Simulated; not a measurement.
# EuCo$_{2}$Ge$_{2}$: single-point calculation (part 1 of 2)

System: EuCo$_{2}$Ge$_{2}$ (I4/mmm, 10 atoms in the cell).
Method: DFT, PBE, plane waves, PAW, Ueff = 6 eV on Eu f, spin-polarised.

The structure derives from a Materials Project entry. Figures and captions count atoms from 1; the log counts them from 0 in places.

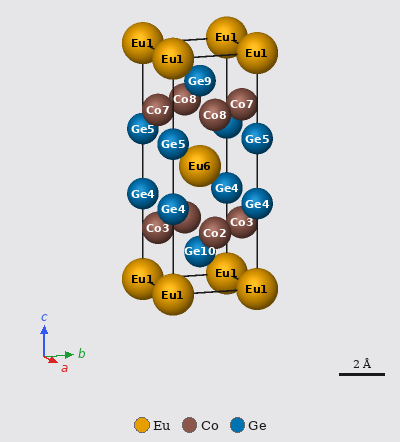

*The structure as given in the input (spheres-only view of the cell of the calculation, seen slightly off an axis; atoms are numbered from 1 in the order of the input).*

Input:
```yaml
crystal:
  lattice:
    - [4.008114442, 0.0, 0.0]
    - [0.0, 4.008114442, 0.0]
    - [0.0, 0.0, 10.7826219113]
  atoms:
    - { symbol: Eu, position: [0.0, 0.0, 0.0], spin: 7.0 }
    - { symbol: Co, position: [0.0, 0.5, 0.25], spin: 1.5 }
    - { symbol: Co, position: [0.5, 0.0, 0.25], spin: -1.5 }
    - { symbol: Ge, position: [0.0, 0.0, 0.3621698829] }
    - { symbol: Ge, position: [0.0, 0.0, 0.6378301171] }
    - { symbol: Eu, position: [0.5, 0.5, 0.5], spin: -7.0 }
    - { symbol: Co, position: [0.5, 1.0, 0.75], spin: -1.5 }
    - { symbol: Co, position: [1.0, 0.5, 0.75], spin: 1.5 }
    - { symbol: Ge, position: [0.5, 0.5, 0.8621698829] }
    - { symbol: Ge, position: [0.5, 0.5, 1.1378301171] }
basis:
  ecutwfc: 300
  ecutrho_ratio: 4
kpoints:
  mp_grid: { grid: [4, 4, 2] }
hamiltonian:
  xc: pbe
  hubbard: { sites: [{ species: Eu, l: f, u_eff: 6.0 }] }
scf:
  occupations: { method: gaussian, width: 0.05 }
output:
  forces: true
  stress: true
  eigenvalues: true
  populations: true
  hubbard: { sites: [{ species: Eu, l: f }] }
magnetization:
  spin_polarized: true
```

Launch command:
```bash
dft run input.yaml --threads 2 --pin off --max-ram 5120MiB --backend cpu --events-out ev --progress --plain --runs-dir out
```

Log:
```
Warning: basis.ecutwfc = 300 eV is below the records' recommended 420 eV, and the density's cutoff is lower with it unless basis.ecutrho_ratio is high enough to keep the records' density cutoff: compare with a run at a higher cutoff
Warning: basis.ecutrho_ratio = 4 (ecutrho = 1200 eV) is below the records' recommended 1680 eV
Eu: projections on atomic orbitals take those of the free atom [Kr 4d10] 4f7 5s2 5p6 5d0 6s2, of charge +0.00 (hamiltonian.pseudopotentials.projection_atoms); the dataset's partial waves leave at most 1.0e-3 of an orbital's norm unspanned inside its sphere
Co: projections on atomic orbitals take those of the free atom [Ne] 3s2 3p6 3d7 4s2, of charge +0.00 (hamiltonian.pseudopotentials.projection_atoms); the dataset's partial waves leave at most 1.4e-6 of an orbital's norm unspanned inside its sphere
Ge: projections on atomic orbitals take those of the free atom [Ar] 3d10 4s2 4p2, of charge +0.00 (hamiltonian.pseudopotentials.projection_atoms); the dataset's partial waves leave at most 1.2e-6 of an orbital's norm unspanned inside its sphere
Engine: dft, x86_64-unknown-linux-gnu
Pseudopotentials: kind: paw
Pseudopotential: Eu, paw, valence charge 17, recommended cutoff 420 eV (normal), Eu.paw
Pseudopotential: Co, paw, valence charge 17, recommended cutoff 420 eV (normal), Co.paw
Pseudopotential: Ge, paw, valence charge 14, recommended cutoff 420 eV (normal), Ge.paw
Functional definition: PBE
  parameter kappa = 0.804
  parameter beta = 0.06672455060314922
  exchange = pbe_x(kappa = kappa, mu = beta*pi^2/3)
  correlation = pbe_c(beta = beta)
Crystal: 10 atoms, lattice volume = 173.223 Å³
Basis set: ecut = 300 eV, 2035 PW (Γ), exchange–correlation on 48×48×128 points (8 copies of the dense FFT grid, shifted against one another)
Bands: 107, of which v1, the nominal top of the filled ones, is band 79 counted from 1 (78 counted from 0)
Symmetry: 8 space group operations
Space group: Pmmm (ITA 47), of the structure as read, at distance tolerance 5.6e-5 Å
Magnetic group: BNS 47.256 (UNI 354), of the structure as read, at distance tolerance 5.6e-5 Å
k-points: 18 of 32
Non-local potential: Eu, projectors of the file, l = 0: 3, l = 1: 2, l = 2: 2, l = 3: 3
Non-local potential: Co, projectors of the file, l = 0: 3, l = 1: 2, l = 2: 3, l = 3: 1
Non-local potential: Ge, projectors of the file, l = 0: 2, l = 1: 2, l = 2: 3, l = 3: 1
PAW form: soft (Blöchl's): semilocal exchange-correlation on the pseudo side does not see the compensation charge
PAW one-centre angular grid: Eu, 590 points (default); XC on 64 Gauss nodes
PAW one-centre angular grid: Co, 590 points (default); XC on 64 Gauss nodes
PAW one-centre angular grid: Ge, 590 points (default); XC on 64 Gauss nodes
Initial density: superposition of atomic densities (chi_scale 0.1, normalization cell)
Starting moments: Σ|m| = 6 μB on 4 of 10 sites
Starting magnetic order: antiferromagnet; a translation exchanges its spin sublattices: spin-degenerate at every k-point
Initial wavefunctions: pseudopotential atomic-orbital guess
Functional: x = pbe(κ = 0.804, μ = 0.2195149727645171), c = pbe(β = 0.06672455060314922)
SCF iter   1: F=—  HF=-55218.202119 eV  |F-HF|=—  |Δ(HF+E_count)|=         —  Δρ=9.04e-2 (↑9.04e-2 ↓9.04e-2)  dr2=4.11e1  dr2_m=5.69e0  M=-0.000 μB ∫|m|=16.019 μB  β_m=0.30  ethr=3.10e-3  ⟨swp⟩=4.5  Hψ=11783  notcnv=0  defer=189
preconditioner: auto → Resta (q_TF=auto, 2.687 Å⁻¹)  ε∞=4.8  [insulator: Δε(μ)=0.075 eV  Ē_g=16.079 eV  σ=0.050 eV  W_gap=0.52  n_scr=56 (ndim 8)  ℏωp=31.2 eV  f_vac=0.000  D(μ)=7.24/eV (n_scr^D=56)  ε∞_Penn≈4.8]
spin=Collinear: Resta preconditioning applied to the charge; magnetization (m = ρ↑ − ρ↓) channel mixes plain (no charge-response kernel on spin).
SCF iter   2: F=—  HF=-55218.077844 eV  |F-HF|=—  |Δ(HF+E_count)|=   1.24e-1  Δρ=7.57e-2 (↑7.57e-2 ↓7.57e-2)  dr2=2.11e1  dr2_m=9.08e-1  M=-0.000 μB ∫|m|=17.926 μB  β_m=0.26  ethr=3.10e-3  ⟨swp⟩=3.0  Hψ=8607  notcnv=0
preconditioner: auto → Kerker (q_TF=auto, 2.687 Å⁻¹)  [metal: Δε(μ)=0.013 eV  Ē_g=16.138 eV  σ=0.050 eV  W_gap=0.14  n_scr=56 (ndim 8)  ℏωp=31.2 eV  f_vac=0.000  D(μ)=5.85/eV (n_scr^D=48)]
spin=Collinear: Kerker preconditioning applied to the charge; magnetization (m = ρ↑ − ρ↓) channel mixes plain (no charge-response kernel on spin).
SCF iter   3: F=—  HF=-55216.894076 eV  |F-HF|=—  |Δ(HF+E_count)|=    1.18e0  Δρ=3.93e-2 (↑3.93e-2 ↓3.93e-2)  dr2=4.94e0  dr2_m=1.73e0  M=-0.000 μB ∫|m|=16.773 μB  β_m=0.17  ethr=3.10e-3  ⟨swp⟩=2.1  Hψ=6130  notcnv=0
SCF iter   4: F=—  HF=-55217.397117 eV  |F-HF|=—  |Δ(HF+E_count)|=   5.03e-1  Δρ=2.78e-2 (↑2.78e-2 ↓2.78e-2)  dr2=1.24e0  dr2_m=9.47e-1  M=0.000 μB ∫|m|=16.904 μB  β_m=0.32  ethr=3.10e-3  ⟨swp⟩=2.0  Hψ=4926  notcnv=0
SCF iter   5: F=—  HF=-55218.400358 eV  |F-HF|=—  |Δ(HF+E_count)|=    1.00e0  Δρ=1.27e-2 (↑1.23e-2 ↓1.27e-2)  dr2=3.36e-1  dr2_m=1.63e-1  M=-0.004 μB ∫|m|=16.522 μB  β_m=0.41  ethr=7.88e-4  ⟨swp⟩=4.7  Hψ=12269  notcnv=0
SCF iter   6: F=—  HF=-55218.339027 eV  |F-HF|=—  |Δ(HF+E_count)|=   6.13e-2  Δρ=9.21e-3 (↑9.21e-3 ↓6.19e-3)  dr2=7.39e-2  dr2_m=8.30e-2  M=0.027 μB ∫|m|=15.995 μB  β_m=0.68  ethr=2.13e-4  ⟨swp⟩=4.2  Hψ=7566  notcnv=0
SCF iter   7: F=—  HF=-55218.565901 eV  |F-HF|=—  |Δ(HF+E_count)|=   2.27e-1  Δρ=3.11e-2 (↑2.10e-2 ↓3.11e-2)  dr2=3.82e0  dr2_m=8.20e-2  M=-0.249 μB ∫|m|=15.640 μB  β_m=0.44  ethr=4.68e-5  ⟨swp⟩=2.4  Hψ=8040  notcnv=0  recentre
SCF iter   8: F=—  HF=-55218.441733 eV  |F-HF|=—  |Δ(HF+E_count)|=   1.24e-1  Δρ=8.68e-3 (↑8.68e-3 ↓2.76e-3)  dr2=7.62e-2  dr2_m=4.34e-2  M=0.046 μB ∫|m|=15.541 μB  β_m=0.56  ethr=4.68e-5  ⟨swp⟩=2.3  Hψ=7941  notcnv=0
SCF iter   9: F=—  HF=-55218.480713 eV  |F-HF|=—  |Δ(HF+E_count)|=   3.90e-2  Δρ=3.15e-3 (↑2.73e-3 ↓3.15e-3)  dr2=6.13e-3  dr2_m=1.23e-2  M=0.013 μB ∫|m|=14.962 μB  β_m=0.78  ethr=4.68e-5  ⟨swp⟩=2.7  Hψ=6922  notcnv=0
SCF iter  10: F=—  HF=-55218.492173 eV  |F-HF|=—  |Δ(HF+E_count)|=   1.15e-2  Δρ=2.13e-3 (↑2.13e-3 ↓1.92e-3)  dr2=1.93e-2  dr2_m=1.89e-3  M=0.018 μB ∫|m|=14.585 μB  β_m=0.89  ethr=3.88e-6  ⟨swp⟩=2.8  Hψ=7906  notcnv=0
SCF iter  11: F=—  HF=-55218.492312 eV  |F-HF|=—  |Δ(HF+E_count)|=   1.39e-4  Δρ=2.26e-3 (↑2.14e-3 ↓2.26e-3)  dr2=1.90e-2  dr2_m=9.09e-4  M=0.017 μB ∫|m|=14.367 μB  β_m=0.76  ethr=3.88e-6  ⟨swp⟩=3.8  Hψ=8753  notcnv=0  defer=2
SCF iter  12: F=—  HF=-55218.492281 eV  |F-HF|=—  |Δ(HF+E_count)|=   3.05e-5  Δρ=6.56e-4 (↑6.56e-4 ↓6.17e-4)  dr2=1.52e-3  dr2_m=1.61e-4  M=0.018 μB ∫|m|=14.341 μB  β_m=0.88  ethr=3.88e-6  ⟨swp⟩=2.6  Hψ=6425  notcnv=0
SCF iter  13: F=—  HF=-55218.492784 eV  |F-HF|=—  |Δ(HF+E_count)|=   5.03e-4  Δρ=3.25e-4 (↑3.25e-4 ↓3.20e-4)  dr2=5.07e-4  dr2_m=6.89e-5  M=0.019 μB ∫|m|=14.331 μB  β_m=0.81  ethr=9.63e-7  ⟨swp⟩=2.2  Hψ=5776  notcnv=0
SCF iter  14: F=—  HF=-55218.492749 eV  |F-HF|=—  |Δ(HF+E_count)|=   3.46e-5  Δρ=1.51e-4 (↑1.31e-4 ↓1.51e-4)  dr2=1.04e-4  dr2_m=3.46e-6  M=0.019 μB ∫|m|=14.329 μB  β_m=0.82  ethr=3.21e-7  ⟨swp⟩=2.6  Hψ=7375  notcnv=0
Initial density: handed on by an earlier stage of this run
Starting moments: Σ|m| = 6 μB on 4 of 10 sites; this step starts from the density that it was given
iter 1 solved again at ethr=6.90e-8 eV; its pass at ethr=6.33e-7 eV (dr2=1.09e-4 eV) is discarded
```

Timing: the run behind this (10 atoms in its input) took 70 s of wall time on 2 threads of Intel Xeon at 2.7 GHz, with a peak memory of 0.78 GiB. The host was shared, and the program was a development build.
